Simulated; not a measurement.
# Which axis? Three views of YC₂

YC₂ in the tetragonal space group I4/mmm, with a = 3.676 Å and c = 6.185 Å. The picture shows the structure after relaxing cell and atoms with r²SCAN.

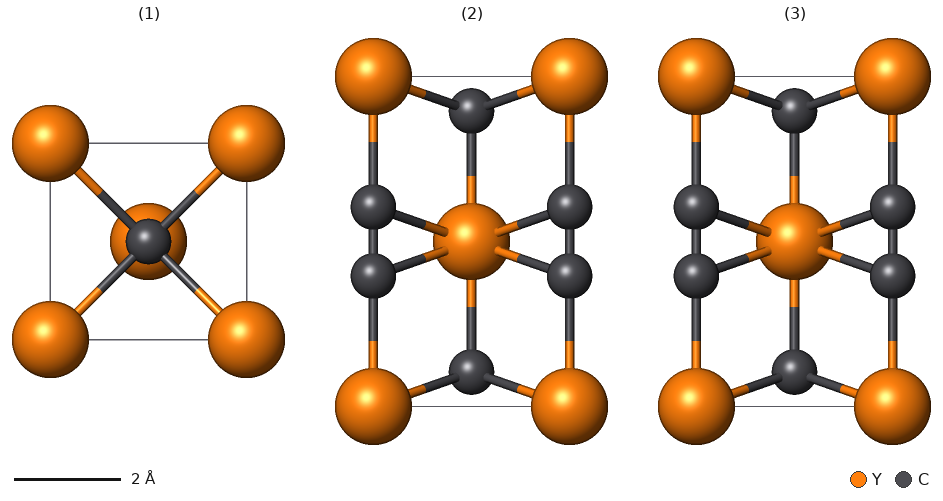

**Which panel looks down c?** Panel (1). Down c the outline of a tetragonal cell is a square, 3.68 Å on a side. The other two show rectangles of 3.68 by 6.18 Å.

Atoms that lie behind one another merge in such a view: the 19 balls drawn show at 11 places down a, 11 places down b and 5 places down c.

The run (cell relaxation, r2SCAN, YC2, 3 atoms, k-mesh 14×14×14, cutoff 520 eV) took 21 s on 4 threads of Arm Neoverse V1, shared host.
